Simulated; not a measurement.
# Atoms in CsFe₂As₂

CsFe₂As₂ in the tetragonal space group I4/mmm, with a = 3.708 Å and c = 15.288 Å. Cell and atoms were relaxed with PBE with D3(BJ) dispersion.

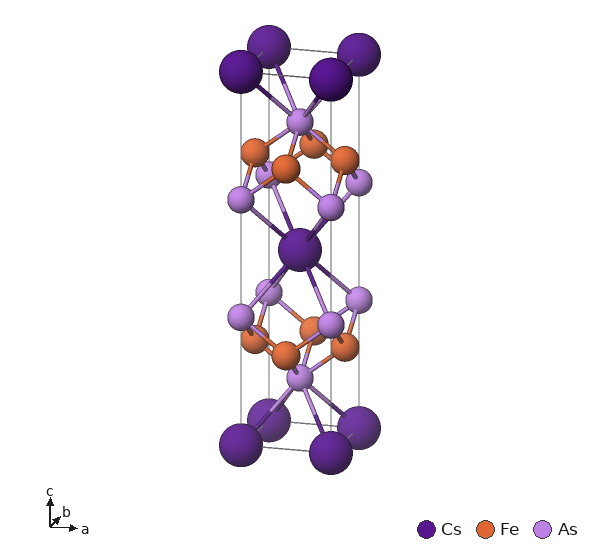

An atom on a face belongs half to this cell, one on an edge a quarter and one at a corner an eighth, since the neighbouring cells share it. That gives:

```
element        place  drawn  share of each  atoms
     Cs  at a corner      8            1/8      1
     Cs       inside      1              1      1
     Fe    on a face      8            1/2      4
     As   on an edge      8            1/4      2
     As       inside      2              1      2
```

So the cell holds 2 Cs, 4 Fe and 4 As, which is two formula units of CsFe₂As₂.

Its volume is 210.21 Å³ and the atoms in it weigh 788.88 u, so the density is 788.88 × 1.6605 / 210.21 = 6.23 g/cm³.

Run time: 2.2 min on 4 threads of Arm Neoverse V1, shared host (cell relaxation, PBE+D3(BJ), spin-polarised, CsFe2As2, 5 atoms, k-mesh 10×10×10, cutoff 420 eV).
